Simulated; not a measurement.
**C₂H₇InO₂: a short trajectory**

Aim: follow C₂H₇InO₂ for 50 steps at constant energy (1000 K) and see how far bonds stretch and how energy moves between motion and potential.

Method: revPBE/def2-SVP; program: unnamed code, Gaussian basis.

### Step 1. The geometry

The geometry comes from an earlier relaxation with PBE0-D4 in a triple-zeta def2 set; it is a stationary point, not always the lowest conformer. In takes the def2 core potential; no spin-orbit term is included.

SMILES `C[O][In]([CH3])[OH]`, 12 atoms, charge 0, spin multiplicity 1.

Atoms are counted from 1 here; the program's logs count them from 0.

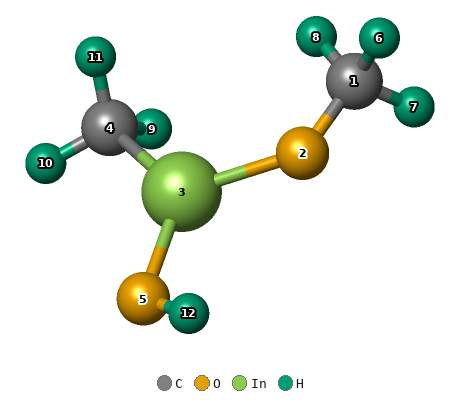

The geometry (carbon grey, oxygen amber, indium green, hydrogen teal); atoms are numbered from 1 in the order of the file.

### Step 2. The run

The input, in.yaml:

```yaml
crystal:
  periodic: [false, false, false]
  atoms:
    - {symbol: C, position_ang: [-1.461231, -0.151167, 1.582487]}
    - {symbol: O, position_ang: [-0.431305, 0.741032, 1.268323]}
    - {symbol: In, position_ang: [0.744388, 0.577434, -0.329329]}
    - {symbol: C, position_ang: [0.687260, -0.995687, -1.758081]}
    - {symbol: O, position_ang: [1.955877, 2.140968, -0.290820]}
    - {symbol: H, position_ang: [-1.410739, -0.422969, 2.644621]}
    - {symbol: H, position_ang: [-2.445077, 0.304796, 1.405924]}
    - {symbol: H, position_ang: [-1.431183, -1.090365, 1.008119]}
    - {symbol: H, position_ang: [-0.301162, -1.035363, -2.215313]}
    - {symbol: H, position_ang: [1.439485, -0.821154, -2.525425]}
    - {symbol: H, position_ang: [0.885242, -1.944906, -1.260483]}
    - {symbol: H, position_ang: [1.768444, 2.697373, 0.469967]}
basis:
  gaussian: {orbitals: def2-SVP}
hamiltonian: {xc: {name: revPBE}}
md: {timestep: 0.5 fs, n_steps: 50, ensemble: nve, temperature: 1000, initial_velocities: maxwell_boltzmann, seed: 217}
```

Command:

```console
dft run in.yaml --threads 4 --pin off --events-out ev --progress --plain --max-ram 10444MiB
```

The log of the run:

```text
Functional definition: revPBE
  name "revPBE"
  cite "Zhang & Yang, Phys. Rev. Lett. 80, 890 (1998) doi:10.1103/PhysRevLett.80.890"
  cite "Perdew, Burke & Ernzerhof, Phys. Rev. Lett. 77, 3865 (1996) doi:10.1103/PhysRevLett.77.3865"
  parameter kappa = 1.245
  parameter beta = 0.06672455060314922
  exchange = pbe_x(kappa = kappa, mu = beta*pi^2/3)
  correlation = pbe_c(beta = beta)
1324 factors; their error is unknown
mean field evaluation 1: about -11430.4745 eV, gradient 9.6e1 eV
mean field evaluation 2: about -11344.5428 eV, gradient 2.0e2 eV
mean field evaluation 4: about -11450.0659 eV, gradient 1.6e1 eV
mean field evaluation 8: about -11450.7341 eV, gradient 2.9e-1 eV
mean field evaluation 16: about -11450.6966 eV, gradient 2.1e-4 eV
mean field -11450.69658288 eV, -420.8053378598 hartree, gradient 5.6e-5 eV, S^2 0.000000; 0 other end points of the search recorded, 0 dependent functions left out
the calculation of the forces begins
reference -11450.69664521 eV, -420.8053401506 hartree; 28, 28 occupied and 89, 89 virtual orbitals, 1324 factors
md step     0: t =     0.00 fs  T =  1000.0 K  F+E_penalty+E_count = -11450.69658288 eV  E_kin = 1.292600 eV  conserved = -11449.40398289 eV  (28 SCF iters)
these checks for a lower state are left out or cut short: starts, cluster_reference, orbital_swaps, neighbouring_geometries, increment
1324 factors; their error is unknown
mean field -11450.69133313 eV, -420.8051449353 hartree, gradient 1.4e-5 eV, S^2 0.000000; 0 other end points of the search recorded, 0 dependent functions left out
the calculation of the forces begins
reference -11450.69139553 eV, -420.8051472283 hartree; 28, 28 occupied and 89, 89 virtual orbitals, 1324 factors
md step     1: t =     0.50 fs  T =   996.1 K  F+E_penalty+E_count = -11450.69133313 eV  E_kin = 1.287512 eV  conserved = -11449.40382117 eV  (31 SCF iters)
these checks for a lower state are left out or cut short: starts, cluster_reference, orbital_swaps, neighbouring_geometries, increment
1324 factors; their error is unknown
mean field evaluation 32: about -11450.6438 eV, gradient 1.5e-5 eV
mean field -11450.64380654 eV, -420.8033983653 hartree, gradient 1.5e-5 eV, S^2 0.000000; 0 other end points of the search recorded, 0 dependent functions left out
the calculation of the forces begins
reference -11450.64386896 eV, -420.8034006590 hartree; 28, 28 occupied and 89, 89 virtual orbitals, 1324 factors
md step     2: t =     1.00 fs  T =   959.9 K  F+E_penalty+E_count = -11450.64380654 eV  E_kin = 1.240758 eV  conserved = -11449.40304860 eV  (31 SCF iters)
[... from here on, the SCF cycles and remarks between the steps are left out ...]
md step     3: t =     1.50 fs  T =   899.9 K  F+E_penalty+E_count = -11450.56536606 eV  E_kin = 1.163253 eV  conserved = -11449.40211294 eV  (31 SCF iters)
md step     4: t =     2.00 fs  T =   827.0 K  F+E_penalty+E_count = -11450.47030752 eV  E_kin = 1.068987 eV  conserved = -11449.40132051 eV  (31 SCF iters)
md step     5: t =     2.50 fs  T =   750.8 K  F+E_penalty+E_count = -11450.37114845 eV  E_kin = 0.970425 eV  conserved = -11449.40072392 eV  (31 SCF iters)
md step     6: t =     3.00 fs  T =   678.7 K  F+E_penalty+E_count = -11450.27757120 eV  E_kin = 0.877339 eV  conserved = -11449.40023195 eV  (32 SCF iters)
md step     7: t =     3.50 fs  T =   617.2 K  F+E_penalty+E_count = -11450.19754470 eV  E_kin = 0.797760 eV  conserved = -11449.39978482 eV  (32 SCF iters)
md step     8: t =     4.00 fs  T =   571.5 K  F+E_penalty+E_count = -11450.13812027 eV  E_kin = 0.738689 eV  conserved = -11449.39943089 eV  (31 SCF iters)
md step     9: t =     4.50 fs  T =   545.7 K  F+E_penalty+E_count = -11450.10470873 eV  E_kin = 0.705418 eV  conserved = -11449.39929037 eV  (31 SCF iters)
md step    10: t =     5.00 fs  T =   541.4 K  F+E_penalty+E_count = -11450.09929590 eV  E_kin = 0.699817 eV  conserved = -11449.39947913 eV  (31 SCF iters)
md step    11: t =     5.50 fs  T =   556.0 K  F+E_penalty+E_count = -11450.11873914 eV  E_kin = 0.718697 eV  conserved = -11449.40004175 eV  (31 SCF iters)
md step    12: t =     6.00 fs  T =   582.8 K  F+E_penalty+E_count = -11450.15419039 eV  E_kin = 0.753285 eV  conserved = -11449.40090574 eV  (31 SCF iters)
md step    13: t =     6.50 fs  T =   611.6 K  F+E_penalty+E_count = -11450.19237344 eV  E_kin = 0.790519 eV  conserved = -11449.40185411 eV  (32 SCF iters)
md step    14: t =     7.00 fs  T =   631.7 K  F+E_penalty+E_count = -11450.21908153 eV  E_kin = 0.816542 eV  conserved = -11449.40253918 eV  (31 SCF iters)
md step    15: t =     7.50 fs  T =   635.9 K  F+E_penalty+E_count = -11450.22454986 eV  E_kin = 0.821963 eV  conserved = -11449.40258710 eV  (31 SCF iters)
md step    16: t =     8.00 fs  T =   624.5 K  F+E_penalty+E_count = -11450.20898072 eV  E_kin = 0.807165 eV  conserved = -11449.40181601 eV  (31 SCF iters)
md step    17: t =     8.50 fs  T =   606.9 K  F+E_penalty+E_count = -11450.18492493 eV  E_kin = 0.784453 eV  conserved = -11449.40047230 eV  (31 SCF iters)
md step    18: t =     9.00 fs  T =   598.8 K  F+E_penalty+E_count = -11450.17322497 eV  E_kin = 0.773984 eV  conserved = -11449.39924051 eV  (28 SCF iters)
md step    19: t =     9.50 fs  T =   614.1 K  F+E_penalty+E_count = -11450.19267932 eV  E_kin = 0.793815 eV  conserved = -11449.39886468 eV  (31 SCF iters)
md step    20: t =    10.00 fs  T =   657.1 K  F+E_penalty+E_count = -11450.24903914 eV  E_kin = 0.849414 eV  conserved = -11449.39962492 eV  (32 SCF iters)
md step    21: t =    10.50 fs  T =   719.2 K  F+E_penalty+E_count = -11450.33080574 eV  E_kin = 0.929647 eV  conserved = -11449.40115879 eV  (31 SCF iters)
md step    22: t =    11.00 fs  T =   782.7 K  F+E_penalty+E_count = -11450.41446364 eV  E_kin = 1.011706 eV  conserved = -11449.40275717 eV  (31 SCF iters)
md step    23: t =    11.50 fs  T =   828.8 K  F+E_penalty+E_count = -11450.47506914 eV  E_kin = 1.071270 eV  conserved = -11449.40379867 eV  (32 SCF iters)
md step    24: t =    12.00 fs  T =   844.7 K  F+E_penalty+E_count = -11450.49583269 eV  E_kin = 1.091827 eV  conserved = -11449.40400577 eV  (31 SCF iters)
md step    25: t =    12.50 fs  T =   827.2 K  F+E_penalty+E_count = -11450.47269103 eV  E_kin = 1.069235 eV  conserved = -11449.40345582 eV  (31 SCF iters)
md step    26: t =    13.00 fs  T =   782.2 K  F+E_penalty+E_count = -11450.41347052 eV  E_kin = 1.011034 eV  conserved = -11449.40243655 eV  (32 SCF iters)
md step    27: t =    13.50 fs  T =   721.3 K  F+E_penalty+E_count = -11450.33365869 eV  E_kin = 0.932383 eV  conserved = -11449.40127550 eV  (32 SCF iters)
md step    28: t =    14.00 fs  T =   658.4 K  F+E_penalty+E_count = -11450.25132966 eV  E_kin = 0.851095 eV  conserved = -11449.40023449 eV  (31 SCF iters)
md step    29: t =    14.50 fs  T =   606.1 K  F+E_penalty+E_count = -11450.18291977 eV  E_kin = 0.783438 eV  conserved = -11449.39948164 eV  (33 SCF iters)
md step    30: t =    15.00 fs  T =   573.5 K  F+E_penalty+E_count = -11450.14039096 eV  E_kin = 0.741279 eV  conserved = -11449.39911245 eV  (33 SCF iters)
md step    31: t =    15.50 fs  T =   565.1 K  F+E_penalty+E_count = -11450.12958431 eV  E_kin = 0.730411 eV  conserved = -11449.39917290 eV  (33 SCF iters)
md step    32: t =    16.00 fs  T =   580.1 K  F+E_penalty+E_count = -11450.14946129 eV  E_kin = 0.749798 eV  conserved = -11449.39966367 eV  (32 SCF iters)
md step    33: t =    16.50 fs  T =   612.5 K  F+E_penalty+E_count = -11450.19219500 eV  E_kin = 0.791678 eV  conserved = -11449.40051733 eV  (32 SCF iters)
md step    34: t =    17.00 fs  T =   652.1 K  F+E_penalty+E_count = -11450.24442178 eV  E_kin = 0.842855 eV  conserved = -11449.40156640 eV  (32 SCF iters)
md step    35: t =    17.50 fs  T =   686.6 K  F+E_penalty+E_count = -11450.29008914 eV  E_kin = 0.887563 eV  conserved = -11449.40252620 eV  (32 SCF iters)
md step    36: t =    18.00 fs  T =   705.5 K  F+E_penalty+E_count = -11450.31502876 eV  E_kin = 0.911990 eV  conserved = -11449.40303922 eV  (30 SCF iters)
md step    37: t =    18.50 fs  T =   703.7 K  F+E_penalty+E_count = -11450.31243209 eV  E_kin = 0.909620 eV  conserved = -11449.40281226 eV  (33 SCF iters)
md step    38: t =    19.00 fs  T =   684.8 K  F+E_penalty+E_count = -11450.28704169 eV  E_kin = 0.885217 eV  conserved = -11449.40182479 eV  (34 SCF iters)
md step    39: t =    19.50 fs  T =   661.1 K  F+E_penalty+E_count = -11450.25503525 eV  E_kin = 0.854573 eV  conserved = -11449.40046240 eV  (33 SCF iters)
md step    40: t =    20.00 fs  T =   648.6 K  F+E_penalty+E_count = -11450.23782241 eV  E_kin = 0.838415 eV  conserved = -11449.39940775 eV  (33 SCF iters)
md step    41: t =    20.50 fs  T =   659.5 K  F+E_penalty+E_count = -11450.25167270 eV  E_kin = 0.852428 eV  conserved = -11449.39924447 eV  (32 SCF iters)
md step    42: t =    21.00 fs  T =   695.5 K  F+E_penalty+E_count = -11450.29904920 eV  E_kin = 0.898995 eV  conserved = -11449.40005401 eV  (32 SCF iters)
md step    43: t =    21.50 fs  T =   747.3 K  F+E_penalty+E_count = -11450.36739585 eV  E_kin = 0.966009 eV  conserved = -11449.40138660 eV  (33 SCF iters)
md step    44: t =    22.00 fs  T =   799.3 K  F+E_penalty+E_count = -11450.43577916 eV  E_kin = 1.033158 eV  conserved = -11449.40262115 eV  (32 SCF iters)
md step    45: t =    22.50 fs  T =   836.3 K  F+E_penalty+E_count = -11450.48429496 eV  E_kin = 1.080960 eV  conserved = -11449.40333510 eV  (32 SCF iters)
md step    46: t =    23.00 fs  T =   848.9 K  F+E_penalty+E_count = -11450.50076112 eV  E_kin = 1.097337 eV  conserved = -11449.40342391 eV  (32 SCF iters)
md step    47: t =    23.50 fs  T =   835.3 K  F+E_penalty+E_count = -11450.48267620 eV  E_kin = 1.079660 eV  conserved = -11449.40301608 eV  (32 SCF iters)
md step    48: t =    24.00 fs  T =   799.3 K  F+E_penalty+E_count = -11450.43549620 eV  E_kin = 1.033159 eV  conserved = -11449.40233708 eV  (32 SCF iters)
md step    49: t =    24.50 fs  T =   748.6 K  F+E_penalty+E_count = -11450.36924978 eV  E_kin = 0.967646 eV  conserved = -11449.40160330 eV  (33 SCF iters)
these checks for a lower state are left out or cut short: starts, cluster_reference, orbital_swaps, neighbouring_geometries, increment
1324 factors; their error is unknown
mean field -11450.29516169 eV, -420.7905859032 hartree, gradient 2.4e-5 eV, S^2 0.000000; 0 other end points of the search recorded, 0 dependent functions left out
the calculation of the forces begins
reference -11450.29522335 eV, -420.7905881693 hartree; 28, 28 occupied and 89, 89 virtual orbitals, 1324 factors
1324 factors; their error is unknown
mean field evaluation 416: about -11450.2727 eV, gradient 5.3e0 eV
mean field -11450.29516169 eV, -420.7905859032 hartree, gradient 2.4e-5 eV, S^2 0.000000; 1 other end points of the search recorded, 0 dependent functions left out
the calculation of the forces begins
reference -11450.29522335 eV, -420.7905881693 hartree; 28, 28 occupied and 89, 89 virtual orbitals, 1324 factors
md step    50: t =    25.00 fs  T =   691.8 K  F+E_penalty+E_count = -11450.29516169 eV  E_kin = 0.894197 eV  conserved = -11449.40096481 eV  (31 SCF iters)
Total energy: -11450.29522335 eV, -420.7905881693 hartree
Atom 0 at    -1.583609    -0.185903     1.430587 Å, force    -1.646645     0.168757     0.356830 eV/Å
Atom 1 at    -0.514131     0.654228     1.427033 Å, force     2.630254     0.883523    -0.774530 eV/Å
Atom 2 at     0.804452     0.582113    -0.308354 Å, force    -0.700360     0.249770     0.581968 eV/Å
Atom 3 at     0.458134    -1.106789    -1.768132 Å, force    -0.285859     0.853777    -0.925133 eV/Å
Atom 4 at     1.932827     2.318900    -0.436500 Å, force    -0.072414    -0.159372     1.095353 eV/Å
Atom 5 at    -1.919482    -0.404366     2.507582 Å, force    -0.103582     0.384820    -0.760733 eV/Å
Atom 6 at    -2.403707     0.309934     0.806897 Å, force    -0.215498    -0.736209     0.687545 eV/Å
Atom 7 at    -1.416498    -1.188872     1.017511 Å, force     0.098566    -0.747721    -0.436081 eV/Å
Atom 8 at    -0.643872    -1.432844    -1.612456 Å, force     1.559707     0.298722    -0.368762 eV/Å
Atom 9 at     0.680552    -0.653581    -2.839680 Å, force    -0.539078    -0.913127     1.806995 eV/Å
Atom 10 at     1.217728    -1.889514    -1.507311 Å, force    -0.510243     0.177607    -0.199243 eV/Å
Atom 11 at     2.017460     2.705094     0.488655 Å, force    -0.214847    -0.460548    -1.064209 eV/Å
Dipole moment:     0.089163    -0.419217    -0.256788 e Å
```

Wall time 97 s (4 threads of Intel Xeon Platinum 8259CL at 2.50GHz, shared host).

### Step 3. Frames and traces

One row in 4; energies are counted from the first frame:

```
time (fs)  T (K)  potential (meV)  conserved (meV)  O2–In3 (Å)
      0.0   1000              0.0             0.00       1.990
      2.0    827            226.3             2.66       1.995
      4.0    571            558.5             4.55       2.001
      6.0    583            542.4             3.08       2.011
      8.0    624            487.6             2.17       2.024
     10.0    657            447.5             4.36       2.039
     12.0    845            200.7            -0.02       2.057
     14.0    658            445.3             3.75       2.077
     16.0    580            547.1             4.32       2.099
     18.0    706            381.6             0.94       2.121
     20.0    649            458.8             4.58       2.142
     22.0    799            260.8             1.36       2.161
     24.0    799            261.1             1.65       2.175
```

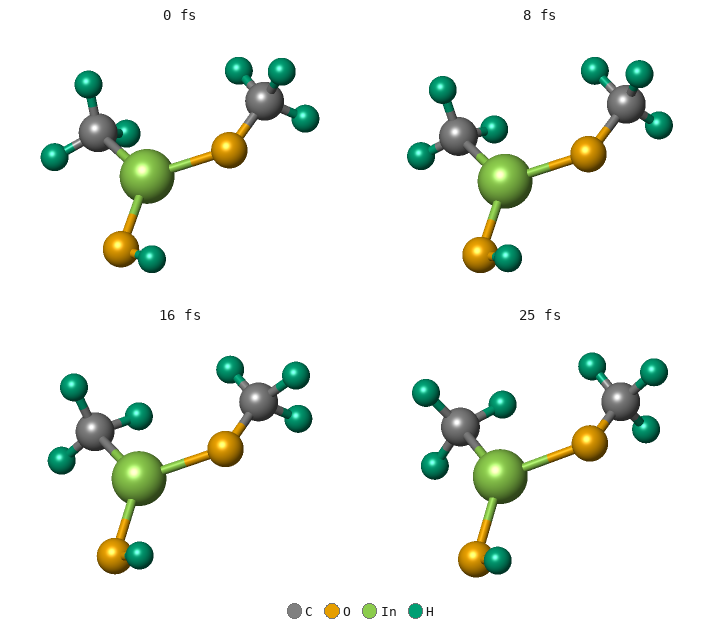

Four frames; sticks are those of the first frame.

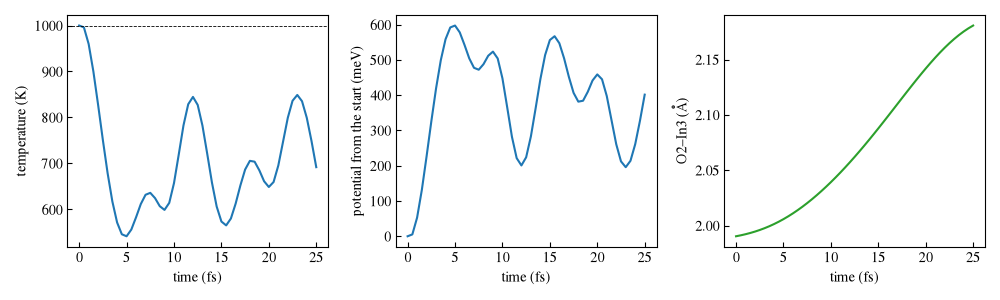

Temperature (the set value dashed), potential energy and the bond that swings most.

Positions (Å) and forces (eV/Å) at 25.0 fs:

```xyz
12

C    -1.584   -0.186    1.431   -1.647    0.169    0.357
O    -0.514    0.654    1.427    2.630    0.884   -0.775
In    0.804    0.582   -0.308   -0.700    0.250    0.582
C     0.458   -1.107   -1.768   -0.286    0.854   -0.925
O     1.933    2.319   -0.436   -0.072   -0.159    1.095
H    -1.919   -0.404    2.508   -0.104    0.385   -0.761
H    -2.404    0.310    0.807   -0.215   -0.736    0.688
H    -1.416   -1.189    1.018    0.099   -0.748   -0.436
H    -0.644   -1.433   -1.612    1.560    0.299   -0.369
H     0.681   -0.654   -2.840   -0.539   -0.913    1.807
H     1.218   -1.890   -1.507   -0.510    0.178   -0.199
H     2.017    2.705    0.489   -0.215   -0.461   -1.064
```

### Step 4. Outcome

| quantity | value |
| --- | --- |
| length | 50 steps of 0.5 fs |
| temperature, first and last frame | 1000, 692 K |
| temperature, second half | mean 705 K, from 565 to 849 K |
| swing of the potential | 597 meV |
| largest change of the conserved energy | 5.12 meV |
| range of O2–In3 | 1.990 to 2.181 Å |

The temperature starts at 1000 K and ranges from 541 to 1000 K; in so small a system it swings widely. The conserved energy moves by 5.12 meV, 0.9 % of the potential's swing, so the step is short enough for this stretch. O2–In3 swings most, by 0.19 Å; no bond breaks. A run of 25 fs gives no averages.
